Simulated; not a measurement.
# AlSiH (triplet): correlated methods under varied settings at scale of all distances = 1.307

What do other methods and options give for AlSiH (triplet) at this geometry, and how long do they take?

Program: an electronic-structure code, Gaussian basis. Level of theory: the settings change from run to run. These are calculated values, not measurements.

9 further runs of the same task are left out: 2 for a mislabelled method, 5 that didn't finish, 2 set aside as unsound or not needed.

## Step 1: The system

The geometry derives from a PBE0/def2-TZVP stationary point (not a proven minimum). All distances are scaled together.

3 atoms, charge 0, spin multiplicity 3.

Atoms are counted from 1 here; the program's logs count them from 0.

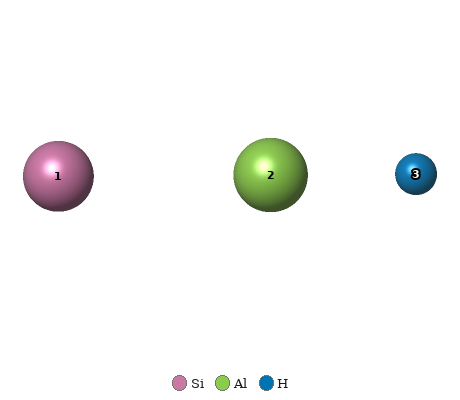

The geometry (silicon pink, aluminium green, hydrogen blue); atoms are numbered from 1 in the order of the file.

## Step 2: CCSDT on ROHF/6-31G

in.yaml reads:

```yaml
crystal:
  periodic: [false, false, false]
  atoms:
    - {symbol: Si, position_ang: [0.000000, 0.000000, 2.729800]}
    - {symbol: Al, position_ang: [0.000000, 0.000000, -0.320041]}
    - {symbol: H, position_ang: [0.000000, 0.000000, -2.409759]}
basis:
  gaussian: {orbitals: 6-31G}
magnetization: {spin_polarized: false, initial_magnetization: 2}
correlation: {method: ccsdt, electrons: valence}
```

The run is started by

```console
$ dft run in.yaml --threads 1 --pin off --events-out ev --progress --plain --max-ram 2393MiB
```

Log, shortened:

```text
Functional definition: HF
  name "HF"
  cite "Fock, Z. Phys. 61, 126 (1930) doi:10.1007/BF01340294"
  parent pbe
[...]
548 factors; integrals over basis functions are off by at most 5.9e-8 eV
[...]
mean field -14456.03808112 eV, -531.2496008265 hartree, gradient 1.9e-6 eV, S^2 2.000000; 13 other end points of the search recorded, 0 dependent functions left out
[...]
determinant -14456.03808112 eV, -531.2496008265 hartree, with singles and doubles -14458.37732732 eV, -531.3355665390 hartree
determinant -14454.97352130 eV, -531.2104789748 hartree, with singles and doubles -14457.31947514 eV, -531.2966911883 hartree
determinant -14453.97212932 eV, -531.1736784981 hartree, with singles and doubles -14456.56791720 eV, -531.2690719433 hartree
determinant -14453.47184075 eV, -531.1552932324 hartree, with singles and doubles -14456.35889187 eV, -531.2613904044 hartree
determinant -14452.80460559 eV, -531.1307727925 hartree, with singles and doubles -14456.13593703 eV, -531.2531969651 hartree
determinant -14452.79483930 eV, -531.1304138881 hartree, with singles and doubles -14455.49396643 eV, -531.2296049805 hartree
10 core orbitals not correlated: weight in the atoms' cores, before any rotation towards them, 1.000 or more for the frozen orbitals, at most 0.000 for the correlated occupied ones
reference -14456.03808112 eV, -531.2496008265 hartree; 5, 3 occupied and 13, 15 virtual orbitals, 548 factors
second order -1.46701255 eV of doubles, -0.01646155 eV of singles
cycle   1  -1.94139881 eV  change   -4.6e-1 eV  update   9.3e-2
[...]
cycle  24  -2.44967500 eV  change   -4.7e-7 eV  update   3.0e-7
Total energy: -14458.48775611 eV, -531.3396247221 hartree
```

Run time: 3.5 s. Hardware: 1 thread of Arm Neoverse V1, shared host.

From the report: correlation -2.4497 eV; T1 0.059; largest double amplitude 0.15.

## Step 3: MRCISD+Q(6,7)/6-31G

in.yaml: that of step 2 with these lines changed.

```diff
@@ -9,2 +9,3 @@
 magnetization: {spin_polarized: false, initial_magnetization: 2}
-correlation: {method: ccsdt, electrons: valence}
+correlation: {method: fic_mrcisd_q, electrons: all, active_space: {window: {electrons: 6, orbitals: 7}, states: [{multiplicity: 3, weights: [1, 1]}], root: 0}}
+scf: {lower_state_search: off}
```

Launched as before.

Log, shortened:

```text
Functional definition: HF
  name "HF"
  cite "Fock, Z. Phys. 61, 126 (1930) doi:10.1007/BF01340294"
  parent pbe
[...]
548 factors; integrals over basis functions are off by at most 5.9e-8 eV
[...]
mean field -14456.03808112 eV, -531.2496008265 hartree, gradient 1.9e-6 eV, S^2 2.000000; 0 other end points of the search recorded, 0 dependent functions left out
reference -14456.03808112 eV, -531.2496008265 hartree; 15, 13 occupied and 13, 15 virtual orbitals, 548 factors
state -14456.94002427 eV, -531.2827466259 hartree
state -14455.98623763 eV, -531.2476956135 hartree
contracted CI cycle   1: correlation 0.00000000 eV, 0.0000000000 hartree, residual 8.92e0 eV
contracted CI cycle   2: correlation -1.41296806 eV, -0.0519256185 hartree, residual 2.70e0 eV
contracted CI cycle   3: correlation -1.55370853 eV, -0.0570977353 hartree, residual 8.98e-1 eV
[...]
contracted CI cycle   3: correlation -1.43623778 eV, -0.0527807649 hartree, residual 8.24e-1 eV
contracted CI cycle   4: correlation -1.45454132 eV, -0.0534534076 hartree, residual 2.95e-1 eV
contracted CI cycle   5: correlation -1.45793586 eV, -0.0535781547 hartree, residual 1.57e-1 eV
contracted CI cycle   6: correlation -1.45853336 eV, -0.0536001123 hartree, residual 5.71e-2 eV
contracted CI cycle   7: correlation -1.45863156 eV, -0.0536037213 hartree, residual 2.69e-2 eV
contracted CI cycle   8: correlation -1.45865156 eV, -0.0536044563 hartree, residual 1.06e-2 eV
contracted CI cycle   9: correlation -1.45865462 eV, -0.0536045685 hartree, residual 3.65e-3 eV
contracted CI cycle  10: correlation -1.45865495 eV, -0.0536045806 hartree, residual 1.17e-3 eV
state -14455.98623763 eV, -531.2476956135 hartree; corrected -14457.54614030 eV, -531.3050209794 hartree
Total energy: -14458.64868949 eV, -531.3455389148 hartree
Checks for a lower state left out: stability, starts, cluster_reference, orbital_swaps, neighbouring_geometries, increment
```

Run time: 3 s. Hardware: 1 thread of Arm Neoverse V1, shared host.

From the report: 296 determinants; active occupations (of the averaged states) 1.97, 1.90, 0.99, 0.52, 0.52, 0.05, 0.05.

## Step 4: MRCISD+Q(2,3)/6-31G

in.yaml reads:

```yaml
crystal:
  periodic: [false, false, false]
  atoms:
    - {symbol: Si, position_ang: [0.000000, 0.000000, 2.729800]}
    - {symbol: Al, position_ang: [0.000000, 0.000000, -0.320041]}
    - {symbol: H, position_ang: [0.000000, 0.000000, -2.409759]}
basis:
  gaussian: {orbitals: 6-31G, fitting: {mean_field: def2-universal-jkfit}}
magnetization: {spin_polarized: false, initial_magnetization: 2}
correlation: {method: fic_mrcisd_q, electrons: outside_noble_gas, active_space: {window: {electrons: 2, orbitals: 3}}}
scf: {lower_state_search: off}
```

The command is unchanged.

Log, shortened:

```text
Functional definition: HF
  name "HF"
  cite "Fock, Z. Phys. 61, 126 (1930) doi:10.1007/BF01340294"
  parent pbe
[...]
274 factors; integrals over basis functions are off by at most 1.2e-1 eV
[...]
mean field -14456.03817670 eV, -531.2496043390 hartree, gradient 2.4e-6 eV, S^2 2.000000; 0 other end points of the search recorded, 0 dependent functions left out
reference -14456.03817670 eV, -531.2496043390 hartree; 15, 13 occupied and 13, 15 virtual orbitals, 274 factors
state -14456.03817670 eV, -531.2496043390 hartree
contracted CI cycle   1: correlation 0.00000000 eV, 0.0000000000 hartree, residual 7.31e0 eV
contracted CI cycle   2: correlation -2.00483733 eV, -0.0736764131 hartree, residual 1.62e0 eV
contracted CI cycle   3: correlation -2.12920683 eV, -0.0782469078 hartree, residual 6.33e-1 eV
contracted CI cycle   4: correlation -2.14786432 eV, -0.0789325579 hartree, residual 3.05e-1 eV
contracted CI cycle   5: correlation -2.15288745 eV, -0.0791171543 hartree, residual 1.48e-1 eV
contracted CI cycle   6: correlation -2.15397281 eV, -0.0791570407 hartree, residual 7.00e-2 eV
contracted CI cycle   7: correlation -2.15421366 eV, -0.0791658918 hartree, residual 3.16e-2 eV
contracted CI cycle   8: correlation -2.15426393 eV, -0.0791677391 hartree, residual 1.40e-2 eV
contracted CI cycle   9: correlation -2.15427272 eV, -0.0791680621 hartree, residual 5.59e-3 eV
contracted CI cycle  10: correlation -2.15427400 eV, -0.0791681092 hartree, residual 2.26e-3 eV
contracted CI cycle  11: correlation -2.15427416 eV, -0.0791681153 hartree, residual 8.13e-4 eV
state -14456.03817670 eV, -531.2496043390 hartree; corrected -14458.45999562 eV, -531.3386045430 hartree
WARN: 1 active orbitals are nearly empty or full. The corrections depend on them more than the energy does, and are more stable in an active space without them
Total energy: -14458.45999562 eV, -531.3386045430 hartree
Checks for a lower state left out: stability, starts, cluster_reference, orbital_swaps, neighbouring_geometries, increment
```

Run time: 0.3 s. Hardware: 1 thread of Arm Neoverse V1, shared host.

From the report: 4 determinants; active occupations 1.00, 1.00, 0.00. The report marks this result as in doubt.

## Step 5: CASSCF(2,6)/6-31G

in.yaml reads:

```yaml
crystal:
  periodic: [false, false, false]
  atoms:
    - {symbol: Si, position_ang: [0.000000, 0.000000, 2.729800]}
    - {symbol: Al, position_ang: [0.000000, 0.000000, -0.320041]}
    - {symbol: H, position_ang: [0.000000, 0.000000, -2.409759]}
basis:
  gaussian: {orbitals: 6-31G}
magnetization: {spin_polarized: false, initial_magnetization: 2}
correlation: {active_space: {window: {electrons: 2, orbitals: 6}, states: [{multiplicity: 3, weights: [0.5, 1, 1]}], root: 2}}
```

Same command.

Log:

```text
Functional definition: HF
  name "HF"
  cite "Fock, Z. Phys. 61, 126 (1930) doi:10.1007/BF01340294"
  parent pbe
  exchange = exact_x
  correlation = 0
548 factors; integrals over basis functions are off by at most 5.9e-8 eV
mean field evaluation 1: about -14455.3135 eV, gradient 6.7e0 eV
mean field evaluation 2: about -14455.3148 eV, gradient 6.7e0 eV
mean field evaluation 4: about -14456.0138 eV, gradient 9.3e-1 eV
mean field evaluation 8: about -14456.0381 eV, gradient 2.2e-4 eV
mean field evaluation 16: about -14452.8044 eV, gradient 2.2e-1 eV
mean field evaluation 32: about -14455.0698 eV, gradient 6.7e-1 eV
mean field evaluation 64: about -14454.9735 eV, gradient 5.9e-5 eV
mean field -14456.03808112 eV, -531.2496008265 hartree, gradient 1.9e-6 eV, S^2 2.000000; 10 other end points of the search recorded, 0 dependent functions left out
reference -14456.03808112 eV, -531.2496008265 hartree; 15, 13 occupied and 13, 15 virtual orbitals, 548 factors
state -14456.06262910 eV, -531.2505029483 hartree
state -14455.01185453 eV, -531.2118876950 hartree
state -14455.01185453 eV, -531.2118876950 hartree
Total energy: -14455.01185453 eV, -531.2118876950 hartree
```

It took 1.5 s on 1 thread of Arm Neoverse V1, shared host.

From the report: 36 determinants; active occupations (of the averaged states) 0.80, 0.60, 0.60, 0.00, 0.00, 0.00.

## Step 6: CCSDT on UHF/6-31G

in.yaml reads:

```yaml
crystal:
  periodic: [false, false, false]
  atoms:
    - {symbol: Si, position_ang: [0.000000, 0.000000, 2.729800]}
    - {symbol: Al, position_ang: [0.000000, 0.000000, -0.320041]}
    - {symbol: H, position_ang: [0.000000, 0.000000, -2.409759]}
basis:
  gaussian: {orbitals: 6-31G}
magnetization: {spin_polarized: true, initial_magnetization: 2}
correlation: {method: ccsdt, electrons: valence, diis_vectors: 2}
output: {forces: true}
```

The command is unchanged.

Log, shortened:

```text
Functional definition: HF
  name "HF"
  cite "Fock, Z. Phys. 61, 126 (1930) doi:10.1007/BF01340294"
  parent pbe
[...]
548 factors; integrals over basis functions are off by at most 5.9e-8 eV
[...]
mean field -14456.09681341 eV, -531.2517591985 hartree, gradient 5.9e-6 eV, S^2 2.122699; 21 other end points of the search recorded, 0 dependent functions left out
determinant -14456.09681341 eV, -531.2517591985 hartree, with singles and doubles -14458.37780262 eV, -531.3355840057 hartree
determinant -14455.09499550 eV, -531.2149430694 hartree, with singles and doubles -14457.32133198 eV, -531.2967594257 hartree
determinant -14454.36144820 eV, -531.1879857034 hartree, with singles and doubles -14456.14286248 eV, -531.2534514706 hartree
determinant -14454.35706366 eV, -531.1878245745 hartree, with singles and doubles -14456.47233256 eV, -531.2655592728 hartree
[...]
determinant -14453.50767047 eV, -531.1566099503 hartree, with singles and doubles -14456.36134722 eV, -531.2614806368 hartree
10 core orbitals not correlated: weight in the atoms' cores, before any rotation towards them, 1.000 or more for the frozen orbitals, at most 0.000 for the correlated occupied ones
reference -14456.09681341 eV, -531.2517591985 hartree; 5, 3 occupied and 13, 15 virtual orbitals, 548 factors
second order -1.41319359 eV of doubles, -0.00000000 eV of singles
cycle   1  -1.85918885 eV  change   -4.5e-1 eV  update   9.4e-2
[...]
cycle  46  -2.39111990 eV  change    1.2e-7 eV  update   3.4e-7
[...]
Total energy: -14458.48793331 eV, -531.3396312341 hartree
Atom 0 at     0.000000     0.000000     2.729800 Å, force     0.000000    -0.000000    -1.002334 eV/Å
Atom 1 at     0.000000     0.000000    -0.320041 Å, force    -0.000000    -0.000000    -0.612770 eV/Å
Atom 2 at     0.000000     0.000000    -2.409759 Å, force     0.000000     0.000000     1.615103 eV/Å
Dipole moment:     0.000000    -0.000000    -0.155530 e Å
```

It took 7.5 s on 1 thread of Arm Neoverse V1, shared host.

From the report: ⟨S²⟩ of the determinant 2.123 (pure triplet: 2.00); correlation -2.3911 eV; T1 0.062; largest double amplitude 0.15.

(Part 1 of 2 ends here.)
